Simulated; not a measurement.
**C2H6Al2: one molecule under many settings**

Aim: run C2H6Al2 under a spread of inputs, and see what each costs and gives.

Method: the settings change from run to run; program: unnamed code, Gaussian basis.

**1. The molecule**

The geometry comes from an earlier relaxation with PBE0-D4 in a triple-zeta def2 set; it is a stationary point, not always the lowest conformer.

10 atoms, charge 0, spin multiplicity 1.

Atoms are counted from 1 here; the program's logs count them from 0.

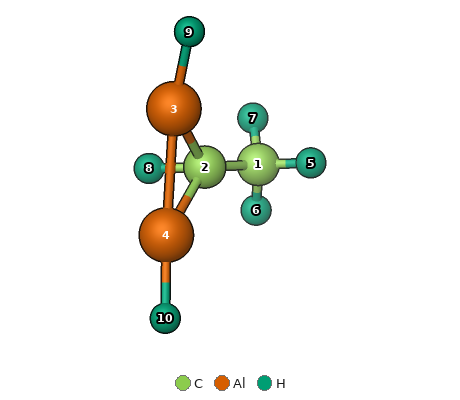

The geometry (carbon green, aluminium orange, hydrogen teal); atoms are numbered from 1 in the order of the file.

Geometry (Å):

```mol
C2H6Al2
  3D, bonds by distance, orders not assigned

 10 10  0  0  0  0  0  0  0  0999 V2000
   -1.1952    0.7505   -0.3062 C   0  0
   -0.0115   -0.1556   -0.0567 C   0  0
    0.7935   -1.1329    1.4359 Al  0  0
    1.8917   -0.2892   -0.5636 Al  0  0
   -1.0967    1.6634    0.2868 H   0  0
   -1.2804    1.0602   -1.3527 H   0  0
   -2.1465    0.2906   -0.0199 H   0  0
   -0.0814   -1.1227   -0.6543 H   0  0
    0.4082   -1.4516    2.9510 H   0  0
    2.8014    0.3361   -1.7176 H   0  0
  1  2  8  0
  2  3  8  0
  3  4  8  0
  1  5  8  0
  1  6  8  0
  1  7  8  0
  2  8  8  0
  3  9  8  0
  4 10  8  0
  2  4  8  0
M  END
```

**2. r2SCAN50/aug-cc-pVDZ**

Set apart from the defaults: density fitting with def2-universal-jkfit, D3(BJ) dispersion, high accuracy.

Contents of in.yaml:

```yaml
crystal:
  periodic: [false, false, false]
  atoms:
    - {symbol: C, position_ang: [-1.195187, 0.750541, -0.306180]}
    - {symbol: C, position_ang: [-0.011457, -0.155639, -0.056694]}
    - {symbol: Al, position_ang: [0.793509, -1.132948, 1.435854]}
    - {symbol: Al, position_ang: [1.891675, -0.289232, -0.563557]}
    - {symbol: H, position_ang: [-1.096709, 1.663416, 0.286791]}
    - {symbol: H, position_ang: [-1.280447, 1.060212, -1.352721]}
    - {symbol: H, position_ang: [-2.146481, 0.290631, -0.019889]}
    - {symbol: H, position_ang: [-0.081374, -1.122688, -0.654343]}
    - {symbol: H, position_ang: [0.408237, -1.451596, 2.951006]}
    - {symbol: H, position_ang: [2.801434, 0.336101, -1.717564]}
basis:
  gaussian: {orbitals: aug-cc-pVDZ, fitting: {mean_field: def2-universal-jkfit}}
hamiltonian: {xc: {name: r2SCAN50}, dispersion: d3bj}
accuracy: high
```

On the command line:

```sh
$ dft run in.yaml --threads 2 --pin off --events-out ev --progress --plain --max-ram 4352MiB
```

Standard output:

```text
Warning: the engine holds no damping parameters fitted to this dispersion correction and functional, so the run takes those fitted to r2scan50 beside the three-body term, which d3bj leaves out (hamiltonian.dispersion, under Limitations)
Functional definition: r2SCAN50
  name "r2SCAN50"
  cite "Bursch, Neugebauer, Ehlert & Grimme, J. Chem. Phys. 156, 134105 (2022) doi:10.1063/5.0086040"
  cite "Furness, Kaplan, Ning, Perdew & Sun, J. Phys. Chem. Lett. 11, 8208 (2020) doi:10.1021/acs.jpclett.0c02405"
  cite "Furness, Kaplan, Ning, Perdew & Sun, J. Phys. Chem. Lett. 11, 9248 (2020) doi:10.1021/acs.jpclett.0c03077"
  parent r2scan
  parameter a = 0.5
  parameter k0 = 0.174
  parameter k1 = 0.065
  parameter a1 = 4.9479
  exchange = (1 - a)*r2scan_x(k0 = k0, k1 = k1, a1 = a1) + a*exact_x
  correlation = r2scan_c
514 factors; integrals over basis functions are off by at most 3.6e-1 eV
mean field evaluation 1: about -15349.9382 eV, gradient 6.1e1 eV
mean field evaluation 2: about -15340.4508 eV, gradient 7.9e1 eV
mean field evaluation 4: about -15360.0503 eV, gradient 3.1e0 eV
mean field evaluation 8: about -15360.0794 eV, gradient 2.9e-2 eV
mean field evaluation 16: about -15360.0794 eV, gradient 1.0e-5 eV
mean field -15360.07944201 eV, -564.4725080580 hartree, gradient 5.9e-8 eV, S^2 0.000000; 0 other end points of the search recorded, 0 dependent functions left out
reference -15360.07944540 eV, -564.4725081826 hartree; 22, 22 occupied and 132, 132 virtual orbitals, 514 factors
Total energy: -15360.15324068 eV, -564.4752201094 hartree
```

It took 12 s on 2 threads of Intel Xeon Platinum 8375C at 2.90GHz, shared host; peak memory 0.35 GiB.

**3. wB97M-V/ANO-RCC-VTZP**

This run has charge -1, multiplicity 2, atoms shaken by 0.03 Å.

Contents of in.yaml:

```yaml
crystal:
  periodic: [false, false, false]
  atoms:
    - {symbol: C, position_ang: [-1.182289, 0.773089, -0.271867]}
    - {symbol: C, position_ang: [-0.022846, -0.142549, -0.006797]}
    - {symbol: Al, position_ang: [0.823740, -1.170286, 1.455304]}
    - {symbol: Al, position_ang: [1.884101, -0.326312, -0.557106]}
    - {symbol: H, position_ang: [-1.061919, 1.618635, 0.269141]}
    - {symbol: H, position_ang: [-1.281145, 1.073420, -1.357520]}
    - {symbol: H, position_ang: [-2.146861, 0.297822, 0.017707]}
    - {symbol: H, position_ang: [-0.118444, -1.071992, -0.648768]}
    - {symbol: H, position_ang: [0.434311, -1.489653, 2.997954]}
    - {symbol: H, position_ang: [2.796339, 0.331046, -1.727924]}
basis:
  gaussian: {orbitals: ANO-RCC-VTZP}
total_charge: -1
magnetization: {spin_polarized: true, initial_magnetization: 1}
hamiltonian: {xc: {name: wB97M-V}}
output: {forces: true}
```

The command is unchanged.

Standard output:

```text
Functional definition: wB97M-V
  name "wB97M-V"
  cite "Mardirossian & Head-Gordon, J. Chem. Phys. 144, 214110 (2016) doi:10.1063/1.4952647"
  cite "Becke, J. Chem. Phys. 107, 8554 (1997) doi:10.1063/1.475007"
  cite "Vydrov & Van Voorhis, J. Chem. Phys. 133, 244103 (2010) doi:10.1063/1.3521275"
  # Of w^i u^j: cxij and so on, Table III.
  parameter omega = 0.3/bohr
  parameter cx = 0.15
  parameter cx01 = 1.007
  parameter cx10 = 0.259
  parameter css00 = 0.443
  parameter css04 = -1.437
  parameter css10 = -4.535
  parameter css20 = -3.390
  parameter css43 = 4.278
  parameter cos00 = 1.000
  parameter cos10 = 1.358
  parameter cos20 = 2.924
  parameter cos21 = -8.812
  parameter cos60 = -1.390
  parameter cos61 = 9.142
  parameter b = 6.0
  parameter c = 0.01
  gx(w, u) = 1 - cx + cx01*u + cx10*w
  gss(w, u) = css00 + css04*u^4 + css10*w + css20*w^2 + css43*w^4*u^3
  gos(w, u) = cos00 + cos10*w + (cos20 + cos21*u)*w^2 + (cos60 + cos61*u)*w^6
  exchange = spin_sum(e_x_unif_sr(omega)*gx(b97_w, b97_u_x)) + cx*exact_x_sr(omega) + exact_x_lr(omega)
  correlation = spin_sum(e_c_pw_mod_same_spin*gss(b97_w, b97_u_same))
      + integral(e_c_pw_mod_opposite_spin*gos(b97_w_opposite, b97_u_opposite)) + vv10(b, c)
1526 factors; their error is unknown
414 factors; integrals over basis functions are off by at most 9.7e-6 eV
mean field evaluation 1: about -15385.0795 eV, gradient 2.0e1 eV
mean field evaluation 2: about -15385.6252 eV, gradient 1.8e1 eV
mean field evaluation 4: about -15387.3067 eV, gradient 8.2e-1 eV
mean field evaluation 8: about -15387.3242 eV, gradient 3.8e-2 eV
mean field evaluation 16: about -15387.2988 eV, gradient 3.3e-3 eV
mean field evaluation 32: about -15387.2988 eV, gradient 1.2e-5 eV
mean field -15387.29881833 eV, -565.4728016880 hartree, gradient 1.2e-5 eV, S^2 0.752625; 6 other end points of the search recorded, 0 dependent functions left out
the calculation of the forces begins
reference -15387.29889804 eV, -565.4728046172 hartree; 23, 22 occupied and 189, 190 virtual orbitals, 1526 factors
Total energy: -15387.29889804 eV, -565.4728046172 hartree
Relativity: scalar
Atom 0 at    -1.182289     0.773089    -0.271867 Å, force    -0.920690    -2.383329    -2.225334 eV/Å
Atom 1 at    -0.022846    -0.142549    -0.006797 Å, force    -0.035529    -1.454123    -1.336641 eV/Å
Atom 2 at     0.823740    -1.170286     1.455304 Å, force     0.533275     0.115118    -0.025904 eV/Å
Atom 3 at     1.884101    -0.326312    -0.557106 Å, force     0.465037     0.155434     0.738162 eV/Å
Atom 4 at    -1.061919     1.618635     0.269141 Å, force     0.143099     2.920481     1.744661 eV/Å
Atom 5 at    -1.281145     1.073420    -1.357520 Å, force     0.106876    -0.257764     0.918366 eV/Å
Atom 6 at    -2.146861     0.297822     0.017707 Å, force     0.352169     0.364209    -0.127324 eV/Å
Atom 7 at    -0.118444    -1.071992    -0.648768 Å, force    -0.543149     0.541498     0.398161 eV/Å
Atom 8 at     0.434311    -1.489653     2.997954 Å, force     0.023534     0.060402    -0.132466 eV/Å
Atom 9 at     2.796339     0.331046    -1.727924 Å, force    -0.124622    -0.061926     0.048318 eV/Å
Dipole moment:    -0.636263     0.259620    -0.259944 e Å
```

Wall time 76 s (2 threads of Intel Xeon Platinum 8375C at 2.90GHz, shared host); peak memory 1.2 GiB.

Largest force 3.405 eV/Å, ⟨S²⟩ 0.753.

**4. B3LYP5/aug-pcseg-2**

Options: density fitting with cc-pVTZ-jkfit, a grid of angular degree 23, the search for lower states set to off.

Contents of in.yaml:

```yaml
crystal:
  periodic: [false, false, false]
  atoms:
    - {symbol: C, position_ang: [-1.195187, 0.750541, -0.306180]}
    - {symbol: C, position_ang: [-0.011457, -0.155639, -0.056694]}
    - {symbol: Al, position_ang: [0.793509, -1.132948, 1.435854]}
    - {symbol: Al, position_ang: [1.891675, -0.289232, -0.563557]}
    - {symbol: H, position_ang: [-1.096709, 1.663416, 0.286791]}
    - {symbol: H, position_ang: [-1.280447, 1.060212, -1.352721]}
    - {symbol: H, position_ang: [-2.146481, 0.290631, -0.019889]}
    - {symbol: H, position_ang: [-0.081374, -1.122688, -0.654343]}
    - {symbol: H, position_ang: [0.408237, -1.451596, 2.951006]}
    - {symbol: H, position_ang: [2.801434, 0.336101, -1.717564]}
basis:
  gaussian: {orbitals: aug-pcseg-2, fitting: {mean_field: cc-pVTZ-jkfit}, final_grid: {core_spheres: 8, valence_spheres: 7, degree: 23}}
hamiltonian: {xc: {name: B3LYP5}}
scf: {lower_state_search: off}
output: {forces: true}
```

Launched as before.

Standard output, cut to the lines that bear on the results:

```text
Functional definition: B3LYP5
  name "B3LYP5"
  cite "Stephens, Devlin, Chabalowski & Frisch, J. Phys. Chem. 98, 11623 (1994) doi:10.1021/j100096a001"
  cite "Becke, Phys. Rev. A 38, 3098 (1988) doi:10.1103/PhysRevA.38.3098"
  cite "Lee, Yang & Parr, Phys. Rev. B 37, 785 (1988) doi:10.1103/PhysRevB.37.785"
  cite "Vosko, Wilk & Nusair, Can. J. Phys. 58, 1200 (1980) doi:10.1139/p80-159"
[...]
580 factors; integrals over basis functions are off by at most 8.2e-1 eV
[...]
mean field -15362.03960296 eV, -564.5445426445 hartree, gradient 1.6e-6 eV, S^2 0.000000; 0 other end points of the search recorded, 0 dependent functions left out
[...]
reference -15362.03994023 eV, -564.5445550389 hartree; 22, 22 occupied and 308, 308 virtual orbitals, 580 factors
Total energy: -15362.03994023 eV, -564.5445550389 hartree
[...]
Atom 1 at    -0.011457    -0.155639    -0.056694 Å, force     0.105370    -0.249106    -0.060504 eV/Å
Atom 2 at     0.793509    -1.132948     1.435854 Å, force    -0.011862    -0.062654     0.177455 eV/Å
Atom 3 at     1.891675    -0.289232    -0.563557 Å, force     0.149138     0.058347    -0.104072 eV/Å
Atom 4 at    -1.096709     1.663416     0.286791 Å, force    -0.024195    -0.026277    -0.030953 eV/Å
Atom 5 at    -1.280447     1.060212    -1.352721 Å, force    -0.017324    -0.003066     0.040017 eV/Å
Atom 6 at    -2.146481     0.290631    -0.019889 Å, force     0.022401     0.031935    -0.022087 eV/Å
Atom 7 at    -0.081374    -1.122688    -0.654343 Å, force    -0.035769     0.093341     0.026445 eV/Å
Atom 8 at     0.408237    -1.451596     2.951006 Å, force     0.014089     0.021178    -0.054287 eV/Å
Atom 9 at     2.801434     0.336101    -1.717564 Å, force    -0.036105    -0.020237     0.042473 eV/Å
Dipole moment:    -0.079240     0.022806    -0.037116 e Å
Checks for a lower state left out: stability, starts, cluster_reference, orbital_swaps, neighbouring_geometries, increment
```

It took 4.5 s on 2 threads of Intel Xeon Platinum 8375C at 2.90GHz, shared host; peak memory 0.61 GiB.

Largest force 0.277 eV/Å, dipole 0.43 D.

**5. B3LYP5/cc-pVDZ**

Options: atoms shaken by 0.15 Å, a point charge of -1.00 e beside it, the search for lower states set to light.

Contents of in.yaml:

```yaml
crystal:
  periodic: [false, false, false]
  atoms:
    - {symbol: C, position_ang: [-1.311504, 0.665924, -0.235232]}
    - {symbol: C, position_ang: [-0.013317, -0.291907, -0.024824]}
    - {symbol: Al, position_ang: [0.750735, -0.969779, 1.520975]}
    - {symbol: Al, position_ang: [1.819152, -0.399427, -0.548640]}
    - {symbol: H, position_ang: [-1.099142, 1.383035, 0.444759]}
    - {symbol: H, position_ang: [-1.665442, 1.097830, -1.329904]}
    - {symbol: H, position_ang: [-2.174039, 0.299013, 0.139951]}
    - {symbol: H, position_ang: [0.062240, -1.243064, -0.497832]}
    - {symbol: H, position_ang: [0.553290, -1.300237, 3.231484]}
    - {symbol: H, position_ang: [2.450343, 0.337360, -1.774175]}
basis:
  gaussian: {orbitals: cc-pVDZ, point_charges: [{charge: -1.00, position_ang: [7.229, 0.317, 0.705]}]}
hamiltonian: {xc: {name: B3LYP5}}
scf: {lower_state_search: light}
```

Same command.

Standard output, cut to the lines that bear on the results:

```text
Functional definition: B3LYP5
  name "B3LYP5"
  cite "Stephens, Devlin, Chabalowski & Frisch, J. Phys. Chem. 98, 11623 (1994) doi:10.1021/j100096a001"
  cite "Becke, Phys. Rev. A 38, 3098 (1988) doi:10.1103/PhysRevA.38.3098"
  cite "Lee, Yang & Parr, Phys. Rev. B 37, 785 (1988) doi:10.1103/PhysRevB.37.785"
  cite "Vosko, Wilk & Nusair, Can. J. Phys. 58, 1200 (1980) doi:10.1139/p80-159"
[...]
882 factors; integrals over basis functions are off by at most 1.2e-3 eV
[...]
mean field -15358.83467885 eV, -564.4267638555 hartree, gradient 4.4e-5 eV, S^2 0.000000; 0 other end points of the search recorded, 0 dependent functions left out
reference -15358.83494958 eV, -564.4267738047 hartree; 22, 22 occupied and 72, 72 virtual orbitals, 882 factors
Total energy: -15358.83494958 eV, -564.4267738047 hartree
```

Wall time 1.7 s (2 threads of Intel Xeon Platinum 8375C at 2.90GHz, shared host).

(Part 1 of 2 ends here.)
